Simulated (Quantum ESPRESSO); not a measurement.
# NiO$_{2}$: band-structure run (part 1 of 2)

NiO$_{2}$ (C2/m, 3 atoms in the cell), computed with Kohn-Sham DFT of a periodic cell, r2SCAN, SG15 PBE 1.2, spin-polarised (Quantum ESPRESSO 7.5).

The structure derives from an entry of the Crystallography Open Database.

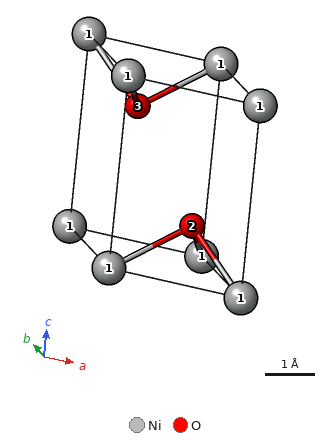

**Figure 1.** The structure as given in the input (ball-and-stick view of the reduced cell, seen slightly off an axis; atoms are numbered from 1 in the order of the input). An atom can appear more than once, as a periodic image.

The input:
```
&CONTROL
  calculation = 'scf'
  prefix = 'pwscf'
  outdir = './tmp'
  pseudo_dir = './pseudo'
  tprnfor = .true.
  disk_io = 'low'
/
&SYSTEM
  ibrav = 0
  celldm(1) = 8
  nat = 3
  ntyp = 2
  ecutwfc = 88
  nbnd = 25
  input_dft = 'r2scan'
  occupations = 'smearing'
  smearing = 'fd'
  degauss = 0.00367493
  nspin = 2
  starting_magnetization(1) = 0.0556
  starting_magnetization(2) = 0
  nosym = .true.
/
&ELECTRONS
  conv_thr = 1d-08
  electron_maxstep = 120
  mixing_beta = 0.3
/
ATOMIC_SPECIES
Ni    58.6934 Ni_ONCV_PBE-1.2.upf
O     15.9990 O_ONCV_PBE-1.2.upf
CELL_PARAMETERS alat
  0.5758231717500  -0.3323673929568   0.0000000000000
  0.5758231717500   0.3323673929568   0.0000000000000
 -0.3796748628775   0.0000000000000   1.0689485591882
ATOMIC_POSITIONS crystal
Ni     0.0000000000    0.0000000000    0.0000000000
O      0.2620000000    0.2620000000    0.7690000000
O      0.7380000000    0.7380000000    0.2310000000
K_POINTS automatic
6 6 3 0 0 0
```

File bands.in:
```
&CONTROL
  calculation = 'bands'
  prefix = 'pwscf'
  outdir = './tmp'
  pseudo_dir = './pseudo'
  disk_io = 'low'
  verbosity = 'high'
/
&SYSTEM
  ibrav = 0
  celldm(1) = 8
  nat = 3
  ntyp = 2
  ecutwfc = 88
  nbnd = 25
  input_dft = 'r2scan'
  occupations = 'smearing'
  smearing = 'fd'
  degauss = 0.00367493
  nspin = 2
  starting_magnetization(1) = 0.0556
  starting_magnetization(2) = 0
  nosym = .true.
/
&ELECTRONS
  conv_thr = 1d-08
  electron_maxstep = 120
  mixing_beta = 0.3
  diago_full_acc = .true.
  startingwfc = 'random'
/
ATOMIC_SPECIES
Ni    58.6934 Ni_ONCV_PBE-1.2.upf
O     15.9990 O_ONCV_PBE-1.2.upf
CELL_PARAMETERS alat
  0.5758231717500  -0.3323673929568   0.0000000000000
  0.5758231717500   0.3323673929568   0.0000000000000
 -0.3796748628775   0.0000000000000   1.0689485591882
ATOMIC_POSITIONS crystal
Ni     0.0000000000    0.0000000000    0.0000000000
O      0.2620000000    0.2620000000    0.7690000000
O      0.7380000000    0.7380000000    0.2310000000
K_POINTS crystal
60
 0.0000000000  0.0000000000  0.0000000000 1
 0.0714285714  0.0714285714 -0.1428571429 1
 0.1428571429  0.1428571429 -0.2857142857 1
 0.2142857143  0.2142857143 -0.4285714286 1
 0.2857142857  0.2857142857 -0.5714285714 1
 0.3571428571  0.3571428571 -0.7142857143 1
 0.4285714286  0.4285714286 -0.8571428571 1
 0.5000000000  0.5000000000 -1.0000000000 1
 0.4337414060  0.4337414060 -1.1266316387 1
 0.4503060545  0.4503060545 -0.9699737290 1
 0.4668707030  0.4668707030 -0.8133158193 1
 0.4834353515  0.4834353515 -0.6566579097 1
 0.5000000000  0.5000000000 -0.5000000000 1
 0.5470184174  0.4529815826 -0.5000000000 1
 0.5940368347  0.4059631653 -0.5000000000 1
 0.6410552521  0.3589447479 -0.5000000000 1
 0.6880736694  0.3119263306 -0.5000000000 1
 0.3119263306 -0.3119263306  0.5000000000 1
 0.2673654262 -0.2673654262  0.5000000000 1
 0.2228045218 -0.2228045218  0.5000000000 1
 0.1782436175 -0.1782436175  0.5000000000 1
 0.1336827131 -0.1336827131  0.5000000000 1
 0.0891218087 -0.0891218087  0.5000000000 1
 0.0445609044 -0.0445609044  0.5000000000 1
 0.0000000000  0.0000000000  0.5000000000 1
 0.0808940849  0.0808940849  0.4466616627 1
 0.1617881697  0.1617881697  0.3933233253 1
 0.2426822546  0.2426822546  0.3399849880 1
 0.3235763395  0.3235763395  0.2866466507 1
 0.4044704243  0.4044704243  0.2333083133 1
 0.4853645092  0.4853645092  0.1799699760 1
 0.5662585940  0.5662585940  0.1266316387 1
 0.5000000000  0.5000000000 -1.0000000000 1
 0.5616345722  0.4383654278 -1.0000000000 1
 0.6232691444  0.3767308556 -1.0000000000 1
 0.3767308556 -0.3767308556  0.0000000000 1
 0.3348718716 -0.3348718716  0.0000000000 1
 0.2930128877 -0.2930128877  0.0000000000 1
 0.2511539037 -0.2511539037  0.0000000000 1
 0.2092949198 -0.2092949198  0.0000000000 1
 0.1674359358 -0.1674359358  0.0000000000 1
 0.1255769519 -0.1255769519  0.0000000000 1
 0.0837179679 -0.0837179679  0.0000000000 1
 0.0418589840 -0.0418589840  0.0000000000 1
 0.0000000000  0.0000000000  0.0000000000 1
 0.0714285714  0.0000000000 -0.0714285714 1
 0.1428571429  0.0000000000 -0.1428571429 1
 0.2142857143  0.0000000000 -0.2142857143 1
 0.2857142857  0.0000000000 -0.2857142857 1
 0.3571428571  0.0000000000 -0.3571428571 1
 0.4285714286  0.0000000000 -0.4285714286 1
 0.5000000000  0.0000000000 -0.5000000000 1
 0.5000000000  0.0000000000  0.0000000000 1
 0.4285714286  0.0000000000  0.0000000000 1
 0.3571428571  0.0000000000  0.0000000000 1
 0.2857142857  0.0000000000  0.0000000000 1
 0.2142857143  0.0000000000  0.0000000000 1
 0.1428571429  0.0000000000  0.0000000000 1
 0.0714285714  0.0000000000  0.0000000000 1
 0.0000000000  0.0000000000  0.0000000000 1
```

Run as:
```bash
OMP_NUM_THREADS=1 mpirun -n 2 pw.x -nk 2 -in pw.in > pw.out
OMP_NUM_THREADS=1 mpirun -n 2 pw.x -nk 2 -in bands.in > bands.out
```

The program's output:
```
This program is part of the open-source Quantum ESPRESSO suite
     for quantum simulation of materials; please cite
         "P. Giannozzi et al., J. Phys.:Condens. Matter 21 395502 (2009);
         "P. Giannozzi et al., J. Phys.:Condens. Matter 29 465901 (2017);
         "P. Giannozzi et al., J. Chem. Phys. 152 154105 (2020);
          URL
     in publications or presentations arising from this work. More details at

     IMPORTANT: XC functional enforced from input :
     Exchange-correlation= R2SCAN
                           (   0   0   0   0   0 497 498)
     Any further DFT definition will be discarded
     Please, verify this is what you really want

     K-points division:     npool     =       2
     Subspace diagonalization in iterative solution of the eigenvalue problem:
     a serial algorithm will be used

     G-vector sticks info
     --------------------
     sticks:   dense  smooth     PW     G-vecs:    dense   smooth      PW
     Sum         685     685    211                23319    23319    4003

     Using Slab Decomposition

     bravais-lattice index     =            0
     lattice parameter (alat)  =       8.0000  a.u.
     unit-cell volume          =     209.4905 (a.u.)^3
     number of atoms/cell      =            3
     number of atomic types    =            2
     number of electrons       =        30.00
     number of Kohn-Sham states=           25
     kinetic-energy cutoff     =      88.0000  Ry
     charge density cutoff     =     352.0000  Ry
     scf convergence threshold =      1.0E-08
     mixing beta               =       0.3000
     number of iterations used =            8  plain     mixing
     Exchange-correlation= R2SCAN
                           (   0   0   0   0   0 497 498)

     celldm(1)=   8.000000  celldm(2)=   0.000000  celldm(3)=   0.000000
     celldm(4)=   0.000000  celldm(5)=   0.000000  celldm(6)=   0.000000

     crystal axes: (cart. coord. in units of alat)
               a(1) = (   0.575823  -0.332367   0.000000 )
               a(2) = (   0.575823   0.332367   0.000000 )
               a(3) = (  -0.379675   0.000000   1.068949 )

     reciprocal axes: (cart. coord. in units 2 pi/alat)
               b(1) = (  0.868322 -1.504359  0.308415 )
               b(2) = (  0.868322  1.504359  0.308415 )
               b(3) = ( -0.000000  0.000000  0.935499 )

     PseudoPot. # 1 for Ni read from file:
     Ni_ONCV_PBE-1.2.upf
     Pseudo is Norm-conserving, Zval = 18.0
     Generated using ONCVPSP code by D. R. Hamann
     Using radial grid of  602 points,  6 beta functions with:
                l(1) =   0
                l(2) =   0
                l(3) =   1
                l(4) =   1
                l(5) =   2
                l(6) =   2

     PseudoPot. # 2 for O  read from file:
     O_ONCV_PBE-1.2.upf
     Pseudo is Norm-conserving, Zval =  6.0
     Generated using ONCVPSP code by D. R. Hamann
     Using radial grid of  602 points,  4 beta functions with:
                l(1) =   0
                l(2) =   0
                l(3) =   1
                l(4) =   1

     atomic species   valence    mass     pseudopotential
     Ni               18.00    58.69340     Ni( 1.00)
     O                 6.00    15.99900     O ( 1.00)

     Starting magnetic structure
     atomic species   magnetization
     Ni              0.056
     O               0.000

     No symmetry found

   Cartesian axes

     site n.     atom                  positions (alat units)
         1        Ni     tau(   1) = (   0.0000000   0.0000000   0.0000000  )
         2        O      tau(   2) = (   0.0097614   0.0000000   0.8220214  )
         3        O      tau(   3) = (   0.7622101  -0.0000000   0.2469271  )

     number of k points=    56  Fermi-Dirac smearing, width (Ry)=  0.0037
                       cart. coord. in units 2pi/alat
        k(    1) = (   0.0000000   0.0000000   0.0000000), wk =   0.0092593
        k(    2) = (   0.0000000   0.0000000   0.3118329), wk =   0.0185185
        k(    3) = (   0.1447204   0.2507266   0.0514025), wk =   0.0185185
        k(    4) = (   0.1447204   0.2507266   0.3632355), wk =   0.0185185
        k(    5) = (   0.1447204   0.2507266  -0.2604304), wk =   0.0185185
        k(    6) = (   0.2894407   0.5014531   0.1028051), wk =   0.0185185
        k(    7) = (   0.2894407   0.5014531   0.4146380), wk =   0.0185185
        k(    8) = (   0.2894407   0.5014531  -0.2090278), wk =   0.0185185
        k(    9) = (  -0.4341611  -0.7521797  -0.1542076), wk =   0.0092593
        k(   10) = (  -0.4341611  -0.7521797   0.1576253), wk =   0.0185185
        k(   11) = (   0.1447204  -0.2507266   0.0514025), wk =   0.0185185
        k(   12) = (   0.1447204  -0.2507266   0.3632355), wk =   0.0185185
        k(   13) = (   0.1447204  -0.2507266  -0.2604304), wk =   0.0185185
        k(   14) = (   0.2894407  -0.0000000   0.1028051), wk =   0.0185185
        k(   15) = (   0.2894407  -0.0000000   0.4146380), wk =   0.0185185
        k(   16) = (   0.2894407  -0.0000000  -0.2090278), wk =   0.0185185
        k(   17) = (   0.4341611   0.2507266   0.1542076), wk =   0.0185185
        k(   18) = (   0.4341611   0.2507266   0.4660406), wk =   0.0185185
        k(   19) = (   0.4341611   0.2507266  -0.1576253), wk =   0.0185185
        k(   20) = (  -0.2894407  -1.0029062  -0.1028051), wk =   0.0185185
        k(   21) = (  -0.2894407  -1.0029062   0.2090278), wk =   0.0185185
        k(   22) = (  -0.2894407  -1.0029062  -0.4146380), wk =   0.0185185
        k(   23) = (  -0.1447204  -0.7521797  -0.0514025), wk =   0.0185185
        k(   24) = (  -0.1447204  -0.7521797   0.2604304), wk =   0.0185185
        k(   25) = (  -0.1447204  -0.7521797  -0.3632355), wk =   0.0185185
        k(   26) = (   0.0000000  -0.5014531   0.0000000), wk =   0.0185185
        k(   27) = (   0.0000000  -0.5014531   0.3118329), wk =   0.0185185
        k(   28) = (   0.0000000  -0.5014531  -0.3118329), wk =   0.0185185
        k(   29) = (   0.2894407  -0.5014531   0.1028051), wk =   0.0185185
        k(   30) = (   0.2894407  -0.5014531   0.4146380), wk =   0.0185185
        k(   31) = (   0.2894407  -0.5014531  -0.2090278), wk =   0.0185185
        k(   32) = (   0.4341611  -0.2507266   0.1542076), wk =   0.0185185
        k(   33) = (   0.4341611  -0.2507266   0.4660406), wk =   0.0185185
        k(   34) = (   0.4341611  -0.2507266  -0.1576253), wk =   0.0185185
        k(   35) = (   0.5788814  -0.0000000   0.2056102), wk =   0.0185185
        k(   36) = (   0.5788814  -0.0000000   0.5174431), wk =   0.0185185
        k(   37) = (   0.5788814  -0.0000000  -0.1062227), wk =   0.0185185
        k(   38) = (  -0.1447204  -1.2536328  -0.0514025), wk =   0.0185185
        k(   39) = (  -0.1447204  -1.2536328   0.2604304), wk =   0.0185185
        k(   40) = (  -0.1447204  -1.2536328  -0.3632355), wk =   0.0185185
        k(   41) = (  -0.0000000  -1.0029062  -0.0000000), wk =   0.0185185
        k(   42) = (  -0.0000000  -1.0029062   0.3118329), wk =   0.0185185
        k(   43) = (  -0.0000000  -1.0029062  -0.3118329), wk =   0.0185185
        k(   44) = (   0.1447204  -0.7521797   0.0514025), wk =   0.0185185
        k(   45) = (   0.1447204  -0.7521797   0.3632355), wk =   0.0185185
        k(   46) = (   0.1447204  -0.7521797  -0.2604304), wk =   0.0185185
        k(   47) = (  -0.4341611   0.7521797  -0.1542076), wk =   0.0092593
        k(   48) = (  -0.4341611   0.7521797   0.1576253), wk =   0.0185185
        k(   49) = (  -0.2894407   1.0029062  -0.1028051), wk =   0.0185185
        k(   50) = (  -0.2894407   1.0029062   0.2090278), wk =   0.0185185
        k(   51) = (  -0.2894407   1.0029062  -0.4146380), wk =   0.0185185
        k(   52) = (  -0.1447204   1.2536328  -0.0514025), wk =   0.0185185
        k(   53) = (  -0.1447204   1.2536328   0.2604304), wk =   0.0185185
        k(   54) = (  -0.1447204   1.2536328  -0.3632355), wk =   0.0185185
        k(   55) = (  -0.8683221   0.0000000  -0.3084153), wk =   0.0092593
        k(   56) = (  -0.8683221   0.0000000   0.0034176), wk =   0.0185185

     Dense  grid:    23319 G-vectors     FFT dimensions: (  32,  32,  60)

     WARNING: libxc functional with ID  497 depends
      on external parameters: check the user_guide of
      QE if you need to modify them or to check their
      default values.

     WARNING: libxc functional with ID  498 depends
      on external parameters: check the user_guide of
      QE if you need to modify them or to check their
      default values.
     Generating pointlists ...
     new r_m :   0.1873 (alat units)  1.4984 (a.u.) for type    1
     new r_m :   0.1873 (alat units)  1.4984 (a.u.) for type    2
```

The r2SCAN band structure behind this (3 atoms in its input) needed 11 min of wall time on 2 MPI ranks of Arm Neoverse N1. The host was shared with other jobs.
